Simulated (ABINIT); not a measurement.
**MnI$_{2}$: hubbard response calculation (part 1 of 3)**

The run: hubbard response calculation of MnI$_{2}$ (P-3m1, 3 atoms in the cell). Method and program: Kohn-Sham DFT of a periodic cell, PBEsol, DFT+U, unnamed-code PAW PBE default generated set, frozen core, spin-polarised (ABINIT 10.8.3).

The structure derives from an entry of the Crystallography Open Database.

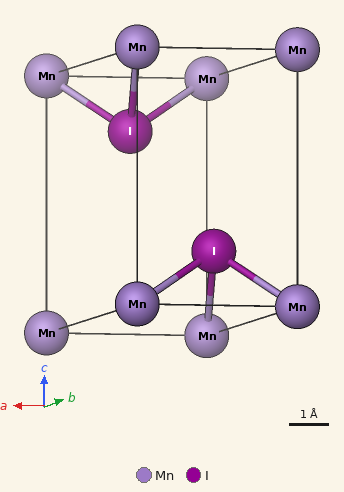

The structure (ball-and-stick view of the cell of the calculation, seen at an oblique angle). An atom can appear more than once, as a periodic image.

### Input file
```
# Datasets
ndtset 2

# Pseudopotentials
pp_dirpath "./"
pseudos "Mn.GGA_PBE-dft.xml, I.GGA_PBE-dft.xml"

# Structure
acell 7.8612606784 7.8612606784 12.8879321699
rprim
     1.0000000000     0.0000000000     0.0000000000
    -0.5000000000     0.8660254038     0.0000000000
     0.0000000000     0.0000000000     1.0000000000
ntypat 2
znucl 25 53
natom 3
typat 1 2 2
xred
            0.0            0.0            0.0
            2/3            1/3            3/4
            1/3            2/3            1/4

# Plane-wave basis
ecut 14.0
pawecutdg 28.0
pawxcdev 0

# k points
kptopt 2
ngkpt 4 4 2
nshiftk 1
shiftk 0.0 0.0 0.0

# Exchange and correlation
ixc -116133

# Bands and occupations
nband 31
occopt 3
tsmear 0.05 eV

# Spin
nsppol 2
spinat
     0.0000000000     0.0000000000     4.0000000000
     0.0000000000     0.0000000000     0.0000000000
     0.0000000000     0.0000000000     0.0000000000
nsym 1

# DFT+U
usepawu 1
lpawu 2 -1
upawu 0.0 0.0 eV
jpawu 0.0 0.0 eV
dmatpuopt 1

# SCF cycle
nstep 120
tolvrs 1.0e-9

# Output
prteig 0
prtebands 0
prtden 0
prtwf 0

# Linear response
irdwfk 1
macro_uj 1
pawujat 1
pawujv1 -0.1 eV
pawujv2 0.1 eV
```

### File gs.abi
```
# Pseudopotentials
pp_dirpath "./"
pseudos "Mn.GGA_PBE-dft.xml, I.GGA_PBE-dft.xml"

# Structure
acell 7.8612606784 7.8612606784 12.8879321699
rprim
     1.0000000000     0.0000000000     0.0000000000
    -0.5000000000     0.8660254038     0.0000000000
     0.0000000000     0.0000000000     1.0000000000
ntypat 2
znucl 25 53
natom 3
typat 1 2 2
xred
            0.0            0.0            0.0
            2/3            1/3            3/4
            1/3            2/3            1/4

# Plane-wave basis
ecut 14.0
pawecutdg 28.0
pawxcdev 0

# k points
kptopt 2
ngkpt 4 4 2
nshiftk 1
shiftk 0.0 0.0 0.0

# Exchange and correlation
ixc -116133

# Bands and occupations
nband 31
occopt 3
tsmear 0.05 eV

# Spin
nsppol 2
spinat
     0.0000000000     0.0000000000     4.0000000000
     0.0000000000     0.0000000000     0.0000000000
     0.0000000000     0.0000000000     0.0000000000
nsym 1

# DFT+U
usepawu 1
lpawu 2 -1
upawu 0.0 0.0 eV
jpawu 0.0 0.0 eV
dmatpuopt 1

# SCF cycle
nstep 120
tolvrs 1.0e-9

# Output
prteig 0
prtebands 0
prtden 0
```

Machine: 1 thread of AMD EPYC (Zen 2), 64 GiB of memory available, shared host.

Launch command:
```bash
abinit gs.abi > log 2>&1
ln -s gso_WFK runi_DS1_WFK
ln -s gso_WFK runi_DS2_WFK
abinit run.abi > log 2>&1
lruj runo_DS1_LRUJ.nc runo_DS2_LRUJ.nc > lruj.log 2>&1
```

### What the program printed
```
.Version 10.8.3 of ABINIT
 DATASET    1 : space group P1 (#  1); Bravais aP (primitive triclinic)
================================================================================
 Values of the parameters that define the memory need for DATASET  1.
     intxc =       0    ionmov =       0      iscf =      17    lmnmax =      32
     lnmax =       9     mgfft =      45  mpssoang =       4    mqgrid =    3070
     natom =       3  nloc_mem =       2    nspden =       2   nspinor =       1
    nsppol =       2      nsym =       1    n1xccc =       1    ntypat =       2
    occopt =       3   xclevel =       2
       mpw =        1734          nfft =       40500          nkpt =          20
 PAW method is used; the additional fine FFT grid is defined by:
   mgfftf=        64    nfftf =    102400
================================================================================
================================================================================

 DATASET    2 : space group P1 (#  1); Bravais aP (primitive triclinic)
================================================================================
 Values of the parameters that define the memory need for DATASET  2.
     intxc =       0    ionmov =       0      iscf =      17    lmnmax =      32
     lnmax =       9     mgfft =      45  mpssoang =       4    mqgrid =    3070
     natom =       3  nloc_mem =       2    nspden =       2   nspinor =       1
    nsppol =       2      nsym =       1    n1xccc =       1    ntypat =       2
    occopt =       3   xclevel =       2
       mpw =        1734          nfft =       40500          nkpt =          20
 PAW method is used; the additional fine FFT grid is defined by:
   mgfftf=        64    nfftf =    102400
================================================================================
================================================================================

--------------------------------------------------------------------------------
------------- Echo of variables that govern the present computation ------------
--------------------------------------------------------------------------------
 -outvars: echo values of preprocessed input variables --------
            acell      7.8612606784E+00  7.8612606784E+00  1.2887932170E+01 Bohr
              amu      5.49380500E+01  1.26904470E+02
         atvshift1      -0.00367   -0.00367   -0.00367   -0.00367   -0.00367
                        -0.00367   -0.00367   -0.00367   -0.00367   -0.00367
                         0.00000    0.00000    0.00000    0.00000    0.00000
                         0.00000    0.00000    0.00000    0.00000    0.00000
                         0.00000    0.00000    0.00000    0.00000    0.00000
                         0.00000    0.00000    0.00000    0.00000    0.00000
         atvshift2       0.00367    0.00367    0.00367    0.00367    0.00367
                         0.00367    0.00367    0.00367    0.00367    0.00367
                         0.00000    0.00000    0.00000    0.00000    0.00000
                         0.00000    0.00000    0.00000    0.00000    0.00000
                         0.00000    0.00000    0.00000    0.00000    0.00000
                         0.00000    0.00000    0.00000    0.00000    0.00000
           diemix      4.50000000E-01
        dmatpuopt           1
             ecut      1.40000000E+01 Hartree
           irdwfk           1
              ixc     -116133
           jdtset        1    2
           kptopt           2
         kptrlatt        4    0    0      0    4    0      0    0    2
          kptrlen      2.57758643E+01
            lpawu           2      -1
         macro_uj        1
            natom           3
            nband          31
        natvshift        5
           ndtset           2
            ngfft          30      30      45
          ngfftdg          40      40      64
             nkpt          20
           nspden           2
           nsppol           2
            nstep         120
             nsym           1
           ntypat           2
           occopt           3
        pawecutdg      2.80000000E+01 Hartree
           pawujv1    -3.6749322176E-03 Hartree
           pawujv2     3.6749322176E-03 Hartree
         pawxcdev           0
           prtden           0
        prtebands           0
           prteig           0
            prtwf           0
            rprim      1.0000000000E+00  0.0000000000E+00  0.0000000000E+00
                      -5.0000000000E-01  8.6602540380E-01  0.0000000000E+00
                       0.0000000000E+00  0.0000000000E+00  1.0000000000E+00
          spgroup           1
           spinat      0.0000000000E+00  0.0000000000E+00  4.0000000000E+00
                       0.0000000000E+00  0.0000000000E+00  0.0000000000E+00
                       0.0000000000E+00  0.0000000000E+00  0.0000000000E+00
           tolvrs      1.00000000E-09
           tsmear      1.83746611E-03 Hartree
            typat      1  2  2
          usepawu           1
           useylm           1
           xangst      0.0000000000E+00  0.0000000000E+00  0.0000000000E+00
                       2.0799999986E+00  1.2008885591E+00  5.1149999965E+00
                       1.3585001123E-18  2.4017771182E+00  1.7049999988E+00
            xcart      0.0000000000E+00  0.0000000000E+00  0.0000000000E+00
                       3.9306303392E+00  2.2693504845E+00  9.6659491274E+00
                       2.5671931544E-18  4.5387009689E+00  3.2219830425E+00
             xred      0.0000000000E+00  0.0000000000E+00  0.0000000000E+00
                       6.6666666667E-01  3.3333333333E-01  7.5000000000E-01
                       3.3333333333E-01  6.6666666667E-01  2.5000000000E-01
            znucl       25.00000   53.00000

================================================================================

 chkinp: Checking input parameters for consistency, jdtset=   1.

 chkinp: Checking input parameters for consistency, jdtset=   2.

================================================================================
== DATASET  1 ==================================================================

--- !DatasetInfo
iteration_state: {dtset: 1, }
dimensions: {natom: 3, nkpt: 20, mband: 31, nsppol: 2, nspinor: 1, nspden: 2, mpw: 1734, }
cutoff_energies: {ecut:  14.0, pawecutdg:  28.0, }
electrons: {nelect:   4.90000000E+01, charge:   0.00000000E+00, occopt:   3.00000000E+00, tsmear:   1.83746611E-03, }
meta: {optdriver: 0, ionmov: 0, optcell: 0, iscf: 17, paral_kgb: 0, }
...

 Real(R)+Recip(G) space primitive vectors, cartesian coordinates (Bohr,Bohr^-1):
 R(1)=  7.8612607  0.0000000  0.0000000  G(1)=  0.1272061  0.0734425  0.0000000
 R(2)= -3.9306303  6.8080515  0.0000000  G(2)=  0.0000000  0.1468849  0.0000000
 R(3)=  0.0000000  0.0000000 12.8879322  G(3)=  0.0000000  0.0000000  0.0775920
 Unit cell volume ucvol=  6.8976042E+02 bohr^3
 Angles (23,13,12)=  9.00000000E+01  9.00000000E+01  1.20000000E+02 degrees

 Coarse grid specifications (used for wave-functions):

 getcut: wavevector=  0.0000  0.0000  0.0000  ngfft=  30  30  45
         ecut(hartree)=     14.000   => boxcut(ratio)=   2.02694

 Fine grid specifications (used for densities):

 getcut: wavevector=  0.0000  0.0000  0.0000  ngfft=  40  40  64
         ecut(hartree)=     28.000   => boxcut(ratio)=   2.08474

--- Pseudopotential description ------------------------------------------------
- pspini: atom type   1  psp file is ./Mn.GGA_PBE-dft.xml
 Pseudopotential format is: paw10
 basis_size (lnmax)=  9 (lmn_size= 31), orbitals=   0   0   0   1   1   2   2   2   3
 Spheres core radius: rc_sph= 2.63805767
 Shapefunction is NUMERIC type: directly read from atomic data file
 Radius for shape functions =  2.63805767
 Compensation charge density is not taken into account in XC energy/potential

- pspini: atom type   2  psp file is ./I.GGA_PBE-dft.xml
 Pseudopotential format is: paw10
 basis_size (lnmax)=  8 (lmn_size= 32), orbitals=   0   0   1   1   2   2   3   3
 Spheres core radius: rc_sph= 2.63805767
 Shapefunction is NUMERIC type: directly read from atomic data file
 Radius for shape functions =  2.63805767
 Compensation charge density is not taken into account in XC energy/potential

   7.47601555E+03                                ecore*ucvol(ha*bohr**3)
--------------------------------------------------------------------------------

-inwffil : will read wavefunctions from disk file runi_DS1_WFK

 ******************************************
 DFT+U Method used: FLL
 ******************************************

================================================================================

--- !BeginCycle
iteration_state: {dtset: 1, }
solver: {iscf: 17, nstep: 120, nline: 4, wfoptalg: 10, }
tolerances: {tolvrs: 1.00E-09, }
...

     iter   Etot(hartree)      deltaE(h)  residm     nres2   difmagsph maxmagsph
 ETOT  1  -329.37672118222    -3.294E+02 1.711E-05 2.116E-03 4.524E+00 4.524E+00
 ETOT  2  -329.37671150220     9.680E-06 8.509E-06 6.801E-04 2.687E-03 4.527E+00
 ETOT  3  -329.37671046188     1.040E-06 2.659E-06 1.296E-04 3.538E-04 4.527E+00
 ETOT  4  -329.37671006743     3.944E-07 7.524E-06 7.635E-06 3.018E-04 4.527E+00
 ETOT  5  -329.37671016432    -9.689E-08 1.807E-06 3.223E-06 1.413E-04 4.527E+00
 ETOT  6  -329.37671020663    -4.231E-08 6.185E-06 9.553E-07 1.032E-04 4.527E+00
 ETOT  7  -329.37671023771    -3.108E-08 1.231E-06 6.686E-07 8.179E-05 4.527E+00
 ETOT  8  -329.37671025609    -1.838E-08 6.184E-06 2.985E-07 3.873E-05 4.527E+00
 ETOT  9  -329.37671027710    -2.101E-08 1.199E-06 1.532E-07 3.821E-05 4.527E+00
 ETOT 10  -329.37671028447    -7.366E-09 6.068E-06 7.389E-08 1.421E-05 4.526E+00
 ETOT 11  -329.37671028942    -4.957E-09 1.176E-06 1.083E-08 1.935E-05 4.526E+00
 ETOT 12  -329.37671029047    -1.050E-09 5.839E-06 2.379E-09 6.603E-06 4.526E+00
 ETOT 13  -329.37671029063    -1.546E-10 1.169E-06 3.942E-10 1.118E-06 4.526E+00

 At SCF step   13       nres2   =  3.94E-10 < tolvrs=  1.00E-09 =>converged.

 Cartesian components of stress tensor (hartree/bohr^3)
  sigma(1 1)=  8.01422676E-05  sigma(3 2)= -1.62135480E-12
  sigma(2 2)=  8.01422963E-05  sigma(3 1)= -1.31246567E-11
  sigma(3 3)=  8.66337081E-05  sigma(2 1)= -2.10104843E-11

--- !ResultsGS
iteration_state: {dtset: 1, }
comment   : Summary of ground state results
lattice_vectors:
- [  7.8612607,   0.0000000,   0.0000000, ]
- [ -3.9306303,   6.8080515,   0.0000000, ]
- [  0.0000000,   0.0000000,  12.8879322, ]
lattice_lengths: [   7.86126,    7.86126,   12.88793, ]
lattice_angles: [ 90.000,  90.000, 120.000, ] # degrees, (23, 13, 12)
lattice_volume:   6.8976042E+02
convergence: {deltae: -1.546E-10, res2:  3.942E-10, residm:  1.169E-06, diffor: null, }
etotal    :  -3.29376710E+02
entropy   :   0.00000000E+00
fermie    :   3.31268049E-02
cartesian_stress_tensor: # hartree/bohr^3
- [  8.01422676E-05,  -2.10104843E-11,  -1.31246567E-11, ]
- [ -2.10104843E-11,   8.01422963E-05,  -1.62135480E-12, ]
- [ -1.31246567E-11,  -1.62135480E-12,   8.66337081E-05, ]
pressure_GPa:  -2.4215E+00
xred      :
- [  0.0000E+00,   0.0000E+00,   0.0000E+00, Mn]
- [  6.6667E-01,   3.3333E-01,   7.5000E-01,  I]
- [  3.3333E-01,   6.6667E-01,   2.5000E-01,  I]
cartesian_forces: # hartree/bohr
- [ -1.61071415E-08,   1.41117329E-08,  -9.89594079E-08, ]
- [  1.54136568E-08,  -4.92829482E-09,   1.04813179E-02, ]
- [  6.93484685E-10,  -9.18343811E-09,  -1.04812189E-02, ]
force_length_stats: {min:   1.01249916E-07, max:   1.04813179E-02, mean:   6.98754602E-03, }
...

 Integrated electronic and magnetization densities in atomic spheres:
 ------------------------------------------------------------------------------------------------------------
 Radius=ratsph(iatom), smearing ratsm=  0.0000. Diff(up-dn)=approximate z local magnetic moment.
    Atom    Radius    up_density   dn_density  Total(up+dn)  Diff(up-dn)
    1 Mn   2.63806     9.151706     4.625235     13.776941     4.526471
    2  I   2.63806     7.577019     7.467785     15.044804     0.109234
    3  I   2.63806     7.577019     7.467785     15.044804     0.109234
 ------------------------------------------------------------------------------------------------------------
  Sum:                24.305743    19.560805     43.866548     4.744939
 Total magnetization (from the atomic spheres):                4.744939
 Total magnetization (exact up - dn):                          4.999995

 ---------- DFT+U DATA ---------------------------------------------------

 ====== For Atom     1, occupations for correlated orbitals. lpawu =   2

 Atom   1. Occ. for lpawu and for spin  1 =   4.51521
 Atom   1. Occ. for lpawu and for spin  2 =   0.29362
 => On atom   1,  local Mag. for lpawu is       -4.221594

 == Occupation matrix for correlated orbitals:

 Occupation matrix for spin  1
     0.90139    0.00000    0.00000   -0.00684    0.00000
     0.00000    0.90739   -0.00000   -0.00000   -0.00684
     0.00000   -0.00000    0.89766    0.00000    0.00000
    -0.00684   -0.00000    0.00000    0.90739    0.00000
     0.00000   -0.00684    0.00000    0.00000    0.90139

 Occupation matrix for spin  2
     0.05189   -0.00000   -0.00000   -0.04753   -0.00000
    -0.00000    0.08601    0.00000    0.00000   -0.04753
    -0.00000    0.00000    0.01781    0.00000   -0.00000
    -0.04753    0.00000    0.00000    0.08601   -0.00000
    -0.00000   -0.04753   -0.00000   -0.00000    0.05189

 ---------- calculate U, (J) start ----------

 All pawujat  ok and equal to   1
 macro_uj=1 and nspden=2: standard determination of Hubbard U-parameter

*********************************************************************
************************  Linear Response U  ************************

 Info printed for perturbed atom:    1

  Perturbations           Occupations
 --------------- -----------------------------
    alpha [eV]     Unscreened      Screened
 --------------- -----------------------------
   0.0000000000   4.7995040567   4.7995040567
  -0.1000000000   4.8063980697   4.8088370016

                    Scalar response functions:
                    Chi0 [eV^-1]:     -0.15320
                    Chi [eV^-1]:      -0.09333

 The scalar U from the two-point regression scheme is   4.18733 eV.
*********************************************************************
*********************************************************************
Note: For more reliable linear regressions of the response
matrices, it is advised that you have more than two points.
See the LRUJ protocol for more information.

 URES      ii    nat       r_max    U(J)[eV]   U_ASA[eV]   U_inf[eV]
 URES       1      1     0.00000     1.04683     0.94605     0.78780
 URES       2      8    15.59960     3.67037     3.31702     2.76215
 URES       3     27    17.93620     4.03244     3.64423     3.03462
 URES       4     64    31.19920     4.12192     3.72509     3.10196
 URES       5    125    33.56760     4.15383     3.75394     3.12598
 URES       6    216    46.79890     4.16794     3.76669     3.13660

 ---------- calculate U, (J) end --------------

================================================================================

 ----iterations are completed or convergence reached----
```

Run time: the ABINIT run behind this (3 atoms in its input) took 12 min of wall time on one thread of AMD EPYC 7R32 (Zen 2). The machine was shared with other jobs.
